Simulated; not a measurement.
**Phonons of TiRh (Pm-3m) against volume**

Wanted: mode Grüneisen parameters of TiRh (Pm-3m).

Main program and level: unnamed code; DFT PBEsol, scalar-relativistic, plane waves, PAW; PAW set soft_1.

### 1. Set-up

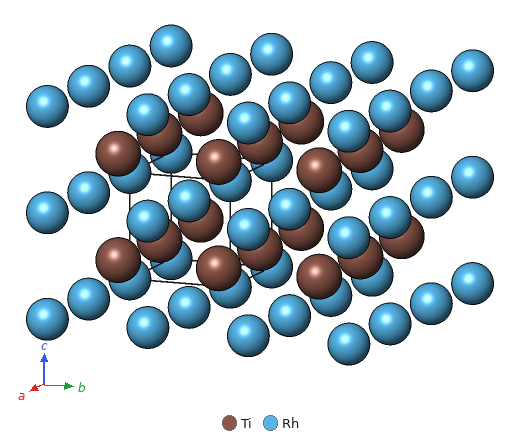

The cell as given, slightly off an axis (titanium brown, rhodium blue). 3×3×2 cells are drawn. Some periodic images of atoms are drawn too.

### 2. The dispersion

The cell comes from relaxations at this level that are not shown. Stability and thermal properties need the whole zone. Linear response on a 4×4×4 q mesh gives force constants as far as a supercell of that size would.

Contents of input.yaml:

```yaml
crystal:
  lattice:
    - [3.070674756, 0.0, 0.0]
    - [0.0, 3.070674756, 0.0]
    - [0.0, 0.0, 3.070674756]
  atoms:
    - { symbol: Ti, position: [0.5, 0.5, 0.5] }
    - { symbol: Rh, position: [0.0, 0.0, 0.0] }
kpoints:
  mp_grid: { grid: [16, 16, 16] }
hamiltonian:
  xc: pbesol
  pseudopotentials: { kind: paw, paw: { folder: soft_1 }, xc_functional: pbe }
scf:
  occupations: { method: methfessel_paxton, width: 0.2 }
output:
  eigenvalues: true
phonons:
  method: dfpt
  qmesh: [4, 4, 4]
  temperatures: { t_max: 1000, t_step: 50 }
  qpath:
    path:
      - [[0.0, 0.0, 0.0], [0.0, 0.5, 0.0], [0.5, 0.5, 0.0], [0.0, 0.0, 0.0], [0.5, 0.5, 0.5], [0.0, 0.5, 0.0]]
      - [[0.5, 0.5, 0.5], [0.5, 0.5, 0.0]]
    npoints: 10
```

Run with:

```sh
$ dft run input.yaml --threads 4 --pin off --max-ram 10240MiB --backend cpu --events-out ev --progress --plain --runs-dir out
```

Numbers of over 12 decimals in the logs are rounded to 6 here.

What it wrote:

```text
Engine: dft, x86_64-unknown-linux-gnu
Pseudopotentials: kind: paw
Pseudopotential: Ti, paw, valence charge 12, recommended cutoff 420 eV (normal), soft_1/Ti.paw
Pseudopotential: Rh, paw, valence charge 17, recommended cutoff 420 eV (normal), soft_1/Rh.paw
Functional definition: PBEsol
  exchange = pbesol_x
  correlation = pbesol_c
Crystal: 2 atoms, lattice volume = 28.954 Å³
Basis set: ecut = 420 eV, 587 PW (Γ), exchange–correlation on 48×48×48 points (8 copies of the dense FFT grid, shifted against one another)
Bands: 19, of which v1, the nominal top of the filled ones, is band 15 counted from 1 (14 counted from 0)
Symmetry: 48 space group operations
k-points: 165 of 4096
Non-local potential: Ti, projectors of the file, l = 0: 3, l = 1: 2, l = 2: 3, l = 3: 1
Non-local potential: Rh, projectors of the file, l = 0: 3, l = 1: 2, l = 2: 2, l = 3: 1
PAW form: soft (Blöchl's): semilocal exchange-correlation on the pseudo side does not see the compensation charge
PAW frozen core: Ti, regenerated for the run's functional, and the local potential with it (the file was generated under x = pbe(κ = 0.804, μ = 0.219515), c = pbe(β = 0.066725))
PAW frozen core: Rh, regenerated for the run's functional, and the local potential with it (the file was generated under x = pbe(κ = 0.804, μ = 0.219515), c = pbe(β = 0.066725))
PAW one-centre angular grid: Ti, 590 points (default); XC on 64 Gauss nodes
PAW one-centre angular grid: Rh, 590 points (default); XC on 64 Gauss nodes
Initial density: superposition of atomic densities (chi_scale 0.1, normalization cell, long waves kept (reshape's long-wave potential 0.00 eV rms))
Initial wavefunctions: pseudopotential atomic-orbital guess
Functional: x = pbesol(κ = 0.804, μ = 0.123457), c = pbesol(β = 0.046)
SCF iter   1: F=—  HF=-8819.663980 eV  |F-HF|=—  |Δ(HF+E_count)|=         —  Δρ=3.69e-1  dr2=6.38e1  ethr=3.10e-3  ⟨swp⟩=4.4  Hψ=11535  notcnv=0
preconditioner: auto → none  [metal: Δε(μ)=0.014 eV  Ē_g=4.392 eV  σ=0.200 eV  W_gap=0.06  n_scr=6 (ndim 8)  ℏωp=24.9 eV  f_vac=0.000  D(μ)=2.50/eV (n_scr^D=26)  sad-step TF]
SCF iter   2: F=—  HF=-8816.865125 eV  |F-HF|=—  |Δ(HF+E_count)|=    2.80e0  S|Δr|=    0.00e0  Δρ=2.80e-1  dr2=3.80e1  ethr=3.10e-3  ⟨swp⟩=2.0  Hψ=7244  notcnv=0  defer=13
SCF iter   3: F=—  HF=-8814.273741 eV  |F-HF|=—  |Δ(HF+E_count)|=    2.59e0  S|Δr|=    0.00e0  Δρ=5.18e-2  dr2=9.37e-1  ethr=3.10e-3  ⟨swp⟩=2.9  Hψ=6203  notcnv=0  defer=13
SCF iter   4: F=—  HF=-8814.148500 eV  |F-HF|=—  |Δ(HF+E_count)|=   1.25e-1  S|Δr|=    0.00e0  Δρ=1.54e-2  dr2=3.63e-2  ethr=3.10e-3  ⟨swp⟩=2.8  Hψ=6102  notcnv=0
SCF iter   5: F=—  HF=-8814.144192 eV  |F-HF|=—  |Δ(HF+E_count)|=   4.31e-3  S|Δr|=    0.00e0  Δρ=8.13e-3  dr2=1.98e-2  ethr=1.25e-4  ⟨swp⟩=2.0  Hψ=5873  notcnv=0
SCF iter   6: F=—  HF=-8814.141754 eV  |F-HF|=—  |Δ(HF+E_count)|=   2.44e-3  S|Δr|=    0.00e0  Δρ=1.33e-3  dr2=7.88e-4  ethr=6.82e-5  ⟨swp⟩=1.9  Hψ=3916  notcnv=0
SCF iter   7: F=—  HF=-8814.141668 eV  |F-HF|=—  |Δ(HF+E_count)|=   8.56e-5  S|Δr|=    0.00e0  Δρ=2.37e-4  dr2=2.36e-5  ethr=2.72e-6  ⟨swp⟩=1.4  Hψ=3257  notcnv=0
SCF iter   8: F=—  HF=-8814.141671 eV  |F-HF|=—  |Δ(HF+E_count)|=   2.19e-6  S|Δr|=    0.00e0  Δρ=4.81e-5  dr2=3.32e-7  ethr=8.15e-8  ⟨swp⟩=1.6  Hψ=3411  notcnv=0
SCF iter   9: F=—  HF=-8814.141668 eV  |F-HF|=—  |Δ(HF+E_count)|=   2.48e-6  S|Δr|=    0.00e0  Δρ=3.42e-6  dr2=3.10e-9  ethr=1.14e-9  ⟨swp⟩=2.5  Hψ=5032  notcnv=0
SCF iter  10: F=-8814.141668 eV  HF=-8814.141668 eV  |F-HF|=5.46e-12  |Δ(HF+E_count)|=  6.04e-10  S|Δr|=    0.00e0  Δρ=1.84e-7  dr2=5.14e-12  ethr=1.00e-12  ⟨swp⟩=4.0  Hψ=15185  notcnv=0
SCF 1 converged in 10 iterations: F = -8814.141668 eV  dr2 = 5.14e-12
  greatest PAW one-centre occupation: 0.999 electrons in one spin orbital (limit 2), on the Rh atom at site 1 (counted from 0), in its partial waves of l = 0
phonons: the bands overlap, so this run is a metal and interpolates without the dipole-dipole term. If the crystal is really an insulator or semiconductor, its LO-TO splitting is missing
NSCF: frozen V_eff on 165 k-points
NSCF: frozen V_eff on 405 k-points
DFPT response loops at q = (0, 0, 0) (fractional): preconditioner auto → Kerker (q_TF=auto, 2.729 Å⁻¹) (partly filled bands, converged f_vac=0.000); β = 1.00, the filter's whole step (`scf.mixing.beta` (0.50) is not read by the response loops under this deck's `scf.mixing.preconditioner`; to damp them name `kerker` or `kerker_dos`, under which they read `scf.mixing.beta`, and type it under 1.00, their step now; both keys bind the ground state too); Broyden in place of MSR1
NSCF: frozen V_eff on 2592 k-points
DFPT response loops at q = (0, 0, 0.25) (fractional): mixed as the last ones told, above
NSCF: frozen V_eff on 1458 k-points
DFPT response loops at q = (0, 0, -0.5) (fractional): mixed as the last ones told, above
NSCF: frozen V_eff on 4608 k-points
DFPT response loops at q = (0, 0.25, 0.25) (fractional): mixed as the last ones told, above
NSCF: frozen V_eff on 2592 k-points
DFPT response loops at q = (0, 0.25, -0.5) (fractional): mixed as the last ones told, above
NSCF: frozen V_eff on 1458 k-points
DFPT response loops at q = (0, -0.5, -0.5) (fractional): mixed as the last ones told, above
NSCF: frozen V_eff on 4352 k-points
DFPT response loops at q = (0.25, 0.25, 0.25) (fractional): mixed as the last ones told, above
NSCF: frozen V_eff on 4608 k-points
DFPT response loops at q = (0.25, 0.25, -0.5) (fractional): mixed as the last ones told, above
NSCF: frozen V_eff on 2592 k-points
DFPT response loops at q = (0.25, -0.5, -0.5) (fractional): mixed as the last ones told, above
NSCF: frozen V_eff on 810 k-points
DFPT response loops at q = (-0.5, -0.5, -0.5) (fractional): mixed as the last ones told, above
SCF converged after 10 iterations
Stability not checked: this state was not tested for a lower state beside it, because cold or Methfessel-Paxton smearing, or corrected tetrahedra, fill the levels in a way that the test cannot read (fill_not_monotonic; see scf.lower_state_search)
Free energy (F): -8814.141668 eV
Harris-Foulkes:  -8814.141668 eV  (|F-HF|=5.46e-12)
Internal energy: -8814.141357 eV  (E = F + TS)
E sigma→0 (E₀):  -8814.141590 eV
Entropy (-TS):   -0.000311 eV (-0.156 meV/atom)
Fermi energy:    19.154409 eV
--- Per-component energies (eV) ---
  E_band       = -243.751333
  E_kinetic    = 820.497965
  E_local      = -2385.541270  (includes V_loc(G=0)·N_el)
  E_nonlocal   = 361.769674
  E_hartree    = 911.525547
  E_xc         = -317.345768
  E_vxc        = -399.597055  (∫ρ·V_xc dr)
  E_paw        = -4557.714281  (= ΣΔE_a)
  E_vpaw       = -463.931566  (= ΣTr[D̂ρ^β])
  E_aug_tail   = -0.000075  (compensation charges beyond the density's cutoff)
  E_ewald      = -3647.748735
  E_core_change = 0.415585  (= ΣΔE_core)
  E_smearing   = -0.000311  (= −TS)
  E_closure    = 0.000000  (closes the sum)
  Σ components = -8814.141668   (vs F -8814.141668, Δ=0.00e0)
--- Band table (eV; the first three rows and the last of 165) ---
  k-point 0: bands = [... 11 lower, 16.6678, 16.6678, 16.6678, 19.9365, 19.9365, 21.7132, 21.7132, 21.7132]
  k-point 1: bands = [... 11 lower, 16.6544, 16.6544, 16.6893, 19.8727, 19.9598, 21.5820, 21.5820, 21.6787]
  k-point 2: bands = [... 11 lower, 16.6170, 16.6170, 16.7520, 19.6879, 20.0246, 21.2437, 21.2437, 21.5792]
  k-point 164: bands = [... 11 lower, 17.2064, 17.2064, 17.2064, 18.3334, 18.3334, 21.6589, 21.6589, 27.5365]
--- Phonons (Γ-DFPT): 2 representative perturbations + reference (Σ response iterations 6) ---
  ASR residual: 5.642e-5 → 0.000e0 eV/Å²; symmetrization residual: 4.607e-6 eV/Å²
  ASR residual per site (eV/Å²): 4.83e-5 5.64e-5
  Γ frequencies (cm⁻¹): 0.00 0.00 0.00 193.36 193.36 193.36
--- Phonons (arbitrary-q DFPT): 10 irreducible q on the 4×4×4 mesh ---
  q = [0.0000, 0.0000, 0.0000] (star 1, of the zone-centre solve; hermiticity 2.05e-6, symmetrization 9.82e-13): -0.00 -0.00 0.00 193.36 193.36 193.36
  q = [0.0000, 0.0000, 0.2500] (star 6, 4 solved perturbations in 4032 linear systems a pass and spin channel, the states on 1296 of 4096 k-point pairs; hermiticity 2.05e-6, symmetrization 1.71e-12): 64.53 64.53 98.23 183.57 183.57 198.40
  q = [0.0000, 0.0000, -0.5000] (star 3, 4 solved perturbations in 2268 linear systems a pass and spin channel, the states on 729 of 4096 k-point pairs; hermiticity 6.51e-14, symmetrization 1.01e-12): 62.97 62.97 129.36 170.67 170.67 258.80
  q = [0.0000, 0.2500, 0.2500] (star 12, 4 solved perturbations in 7056 linear systems a pass and spin channel, the states on 2304 of 4096 k-point pairs; hermiticity 1.44e-6, symmetrization 1.34e-13): -6.54 71.78 78.96 175.82 206.82 219.56
  q = [0.0000, 0.2500, -0.5000] (star 12, 6 solved perturbations on 1296 of 4096 k-point pairs; hermiticity 1.45e-6, symmetrization 3.47e-14): -43.98 67.22 68.99 172.94 219.73 266.35
  q = [0.0000, -0.5000, -0.5000] (star 3, 4 solved perturbations in 2268 linear systems a pass and spin channel, the states on 729 of 4096 k-point pairs; hermiticity 1.72e-6, symmetrization 1.65e-13): 35.68 35.68 63.32 172.84 251.90 251.90
  q = [0.2500, 0.2500, 0.2500] (star 8, 2 solved perturbations on 2176 of 4096 k-point pairs; hermiticity 9.44e-7, symmetrization 1.11e-13): -98.34 18.89 18.89 206.22 207.23 207.23
  q = [0.2500, 0.2500, -0.5000] (star 12, 4 solved perturbations in 7056 linear systems a pass and spin channel, the states on 2304 of 4096 k-point pairs; hermiticity 1.62e-6, symmetrization 6.98e-13): -47.46 77.60 80.15 199.64 207.21 257.41
  q = [0.2500, -0.5000, -0.5000] (star 6, 4 solved perturbations in 4032 linear systems a pass and spin channel, the states on 1296 of 4096 k-point pairs; hermiticity 2.64e-6, symmetrization 2.32e-13): 51.86 81.20 81.20 198.30 245.13 245.13
  q = [-0.5000, -0.5000, -0.5000] (star 1, 2 solved perturbations on 405 of 4096 k-point pairs; hermiticity 1.12e-13, symmetrization 2.30e-12): 86.99 86.99 86.99 232.59 232.59 232.59
  sum rule: each row above includes the acoustic sum rule's correction from the zone centre's row sums; it moved no ω² by more than (0.52 cm⁻¹)²
  mesh force constants: q→R imaginary residual 2.96e-18; ASR residual 5.642e-5 → 0.000e0 eV/Å²; symmetrization residual 4.441e-15 eV/Å²
  interpolated dispersion: 62 rows × 6 modes
  density of states and harmonic sums: on the 20×20×20 q-mesh, interpolated from the force constants of a 4×4×4 supercell (no non-analytic term)
  largest difference from the sums on the solved wave vectors: F 5.06e-2 eV, S 6.36e-5 and C_V 1.58e-5 eV/K
  zero-point energy: 0.048729 eV/cell   skipped modes (ω ≤ 0): 151, of them read as no rigid motion or as one in doubt: 148 (5.835e-1 modes/cell left out, lowest -98.34 cm⁻¹)   left out of the sums: 9.73e-2 of the cell's modes: C_V's classical limit lies that fraction below 3 k_B per atom; for a crystal, a wire or a layer, F and S can be off by more, and a phonons.interpolated_qmesh denser along its periods is the remedy for the sampling
```

Wall time 5.2 min (4 threads of Intel Xeon 6975P-C (Granite Rapids), shared host); peak memory 3.4 GiB; 20 min of CPU time.

In the SCF lines HF is the Harris–Foulkes energy and dr2 the Hartree energy of the density residual, in eV; the loop may stop once dr2 is under the threshold and the program's other checks hold. Hψ counts applications of the Hamiltonian.

This step gave:

```
volume per atom                                                    : 14.48 Å³
gap on the k-mesh                                                  : 0 eV
sum-rule residual before enforcement                               : 5.64e-5 eV/Å²
lowest frequency on the path                                       : -98.34 cm⁻¹
point group                                                        : m-3m
highest frequency                                                  : 266.7 cm⁻¹
highest optical zone-centre mode (no LO-TO term)                   : 193.4 cm⁻¹
lowest optical zone-centre mode                                    : 193.4 cm⁻¹
lowest mode on the q mesh (acoustic ones at the zone centre apart) : -98.34 cm⁻¹
```

Frequencies (cm⁻¹) solved at each irreducible wavevector; negative means imaginary. Frequencies by wavevector, by row:

| q in reciprocal lattice units | star | mode 1 | mode 2 | mode 3 | mode 4 | mode 5 | mode 6 |
| --- | --- | --- | --- | --- | --- | --- | --- |
| 0 0 0 | 1 | 0 | 0 | 0 | 193.4 | 193.4 | 193.4 |
| 0 0 0.25 | 6 | 64.5 | 64.5 | 98.2 | 183.6 | 183.6 | 198.4 |
| 0 0 -0.5 | 3 | 63 | 63 | 129.4 | 170.7 | 170.7 | 258.8 |
| 0 0.25 0.25 | 12 | -6.5 | 71.8 | 79 | 175.8 | 206.8 | 219.6 |
| 0 0.25 -0.5 | 12 | -44 | 67.2 | 69 | 172.9 | 219.7 | 266.4 |
| 0 -0.5 -0.5 | 3 | 35.7 | 35.7 | 63.3 | 172.8 | 251.9 | 251.9 |
| 0.25 0.25 0.25 | 8 | -98.3 | 18.9 | 18.9 | 206.2 | 207.2 | 207.2 |
| 0.25 0.25 -0.5 | 12 | -47.5 | 77.6 | 80.2 | 199.6 | 207.2 | 257.4 |
| 0.25 -0.5 -0.5 | 6 | 51.9 | 81.2 | 81.2 | 198.3 | 245.1 | 245.1 |
| -0.5 -0.5 -0.5 | 1 | 87 | 87 | 87 | 232.6 | 232.6 | 232.6 |

Symmetry leaves 10 wavevectors to solve. The lowest mode among them, the acoustic zeros apart, lies at q = (0.25, 0.25, 0.25) and is imaginary, 98.3i cm⁻¹, so the energy falls along it.

### 3. Relaxing at another volume, volume ratio 0.97

The volume is scaled by 0.97 and held; symmetry leaves nothing to relax, so this is a single point. The modes can then be followed against volume.

input.yaml, the sections that differ from step 2:

```yaml
crystal:
  lattice:
    - [3.0396557185, 0.0, 0.0]
    - [0.0, 3.0396557185, 0.0]
    - [0.0, 0.0, 3.0396557185]
  atoms:
    - { symbol: Ti, position: [0.5, 0.5, 0.5] }
    - { symbol: Rh, position: [0.0, 0.0, 0.0] }
output:
  forces: true
  stress: true
  eigenvalues: true
# kpoints, hamiltonian, scf: as in step 2
# phonons: removed
```

What it wrote:

```text
[...]
Crystal: 2 atoms, lattice volume = 28.085 Å³
Basis set: ecut = 420 eV, 515 PW (Γ), exchange–correlation on 48×48×48 points (8 copies of the dense FFT grid, shifted against one another)
Bands: 19, of which v1, the nominal top of the filled ones, is band 15 counted from 1 (14 counted from 0)
Symmetry: 48 space group operations
[...]
k-points: 165 of 4096
[...]
--- Band table (eV; the first three rows and the last of 165) ---
  k-point 0: bands = [... 11 lower, 17.2864, 17.2864, 17.2864, 20.6800, 20.6800, 22.5412, 22.5412, 22.5412]
  k-point 1: bands = [... 11 lower, 17.2725, 17.2725, 17.3088, 20.6122, 20.7048, 22.4027, 22.4027, 22.5047]
  k-point 2: bands = [... 11 lower, 17.2340, 17.2340, 17.3742, 20.4159, 20.7739, 22.0463, 22.0463, 22.3993]
  k-point 164: bands = [... 11 lower, 17.8431, 17.8431, 17.8431, 19.0318, 19.0318, 22.4805, 22.4805, 28.5427]
[key lines of the parts left out:]
SCF converged after 9 iterations
Free energy (F): -8814.123855 eV
Fermi energy:    19.875621 eV
P = ⅓ Tr σ = 6.7523 GPa (67.523 kbar)
```

The job ended after 0.99 s (4 threads; peak memory 0.44 GiB; 2.9 s of CPU time).

This step gave:

- pressure: 6.752 GPa
- volume per atom: 14.04 Å³

The run ends at a pressure of 6.75 GPa.

### 4. Phonons at the other volume, volume ratio 0.97

The phonons are repeated at this volume on the same k and q meshes.

input.yaml, as its differences from that of step 3:

```diff
@@ -16,4 +16,11 @@
 output:
-  forces: true
-  stress: true
   eigenvalues: true
+phonons:
+  method: dfpt
+  qmesh: [4, 4, 4]
+  temperatures: { t_max: 1000, t_step: 50 }
+  qpath:
+    path:
+      - [[0.0, 0.0, 0.0], [0.0, 0.5, 0.0], [0.5, 0.5, 0.0], [0.0, 0.0, 0.0], [0.5, 0.5, 0.5], [0.0, 0.5, 0.0]]
+      - [[0.5, 0.5, 0.5], [0.5, 0.5, 0.0]]
+    npoints: 10
```

What it wrote:

```text
[...]
Crystal: 2 atoms, lattice volume = 28.085 Å³
Basis set: ecut = 420 eV, 515 PW (Γ), exchange–correlation on 48×48×48 points (8 copies of the dense FFT grid, shifted against one another)
Bands: 19, of which v1, the nominal top of the filled ones, is band 15 counted from 1 (14 counted from 0)
Symmetry: 48 space group operations
k-points: 165 of 4096
[...]
SCF iter   1: F=—  HF=-8819.586264 eV  |F-HF|=—  |Δ(HF+E_count)|=         —  Δρ=3.67e-1  dr2=6.07e1  ethr=3.10e-3  ⟨swp⟩=4.4  Hψ=11540  notcnv=0
[...]
SCF iter  10: F=-8814.123855 eV  HF=-8814.123855 eV  |F-HF|=5.46e-12  |Δ(HF+E_count)|=  2.38e-10  S|Δr|=    0.00e0  Δρ=1.54e-7  dr2=6.78e-12  ethr=1.00e-12  ⟨swp⟩=3.8  Hψ=14812  notcnv=0
SCF 1 converged in 10 iterations: F = -8814.123855 eV  dr2 = 6.78e-12
[...]
NSCF: frozen V_eff on 165 k-points
[...]
SCF converged after 10 iterations
[...]
Free energy (F): -8814.123855 eV
[...]
Internal energy: -8814.123685 eV  (E = F + TS)
E sigma→0 (E₀):  -8814.123813 eV
Entropy (-TS):   -0.000171 eV (-0.085 meV/atom)
Fermi energy:    19.875633 eV
[...]
--- Band table (eV; the first three rows and the last of 165) ---
  k-point 0: bands = [... 11 lower, 17.2865, 17.2865, 17.2865, 20.6800, 20.6800, 22.5412, 22.5412, 22.5412]
  k-point 1: bands = [... 11 lower, 17.2725, 17.2725, 17.3088, 20.6122, 20.7048, 22.4027, 22.4027, 22.5047]
  k-point 2: bands = [... 11 lower, 17.2340, 17.2340, 17.3742, 20.4159, 20.7739, 22.0463, 22.0463, 22.3993]
  k-point 164: bands = [... 11 lower, 17.8431, 17.8431, 17.8431, 19.0318, 19.0318, 22.4806, 22.4806, 28.5427]
[...]
ASR residual: 7.677e-5 → 0.000e0 eV/Å²; symmetrization residual: 7.193e-6 eV/Å²
  ASR residual per site (eV/Å²): 7.68e-5 1.31e-5
  Γ frequencies (cm⁻¹): 0.00 0.00 0.00 209.18 209.18 209.18
--- Phonons (arbitrary-q DFPT): 10 irreducible q on the 4×4×4 mesh ---
[...]
interpolated dispersion: 62 rows × 6 modes
[...]
```

Elapsed: 5.2 min, on 4 threads; peak memory 3.3 GiB.

This step gave:

```
sum-rule residual before enforcement                               : 7.68e-5 eV/Å²
lowest frequency on the path                                       : -101.5 cm⁻¹
highest frequency                                                  : 282.0 cm⁻¹
highest optical zone-centre mode (no LO-TO term)                   : 209.2 cm⁻¹
lowest optical zone-centre mode                                    : 209.2 cm⁻¹
lowest mode on the q mesh (acoustic ones at the zone centre apart) : -101.5 cm⁻¹
```

Frequencies (cm⁻¹) solved at each irreducible wavevector; negative means imaginary. Frequencies by wavevector, by row:

| q in reciprocal lattice units | star | mode 1 | mode 2 | mode 3 | mode 4 | mode 5 | mode 6 |
| --- | --- | --- | --- | --- | --- | --- | --- |
| 0 0 0 | 1 | 0 | 0 | 0 | 209.2 | 209.2 | 209.2 |
| 0 0 0.25 | 6 | 69 | 69 | 107.5 | 197.3 | 197.3 | 211 |
| 0 0 -0.5 | 3 | 73.3 | 73.3 | 140.1 | 180.9 | 180.9 | 269.2 |
| 0 0.25 0.25 | 12 | 4.1 | 82.1 | 86.3 | 189.2 | 219.1 | 238 |
| 0 0.25 -0.5 | 12 | -38 | 71.4 | 78.5 | 184.3 | 236.9 | 282 |
| 0 -0.5 -0.5 | 3 | 37.7 | 37.7 | 77.6 | 185.1 | 271.4 | 271.4 |
| 0.25 0.25 0.25 | 8 | -101.5 | 31.5 | 31.5 | 221.1 | 223 | 223 |
| 0.25 0.25 -0.5 | 12 | -40.9 | 82.9 | 94.7 | 211.9 | 225.4 | 273.7 |
| 0.25 -0.5 -0.5 | 6 | 71.6 | 89.4 | 89.4 | 211.4 | 261.7 | 261.7 |
| -0.5 -0.5 -0.5 | 1 | 102.3 | 102.3 | 102.3 | 244.8 | 244.8 | 244.8 |

The highest optical zone-centre mode (no LO-TO term) is 209.2 cm⁻¹, +15.8 cm⁻¹ against the base run.

[end of part 1 of 2]

[Logs are printed without paths, hosts, clocks, repeated set-up lines and the standing remarks that a program may print on its own settings, such as how far it seeks lower states.]

[Hosts, paths, dates, database ids (printed as entryN), source tags and the programs' standing remarks are cut or masked in the printed files.]
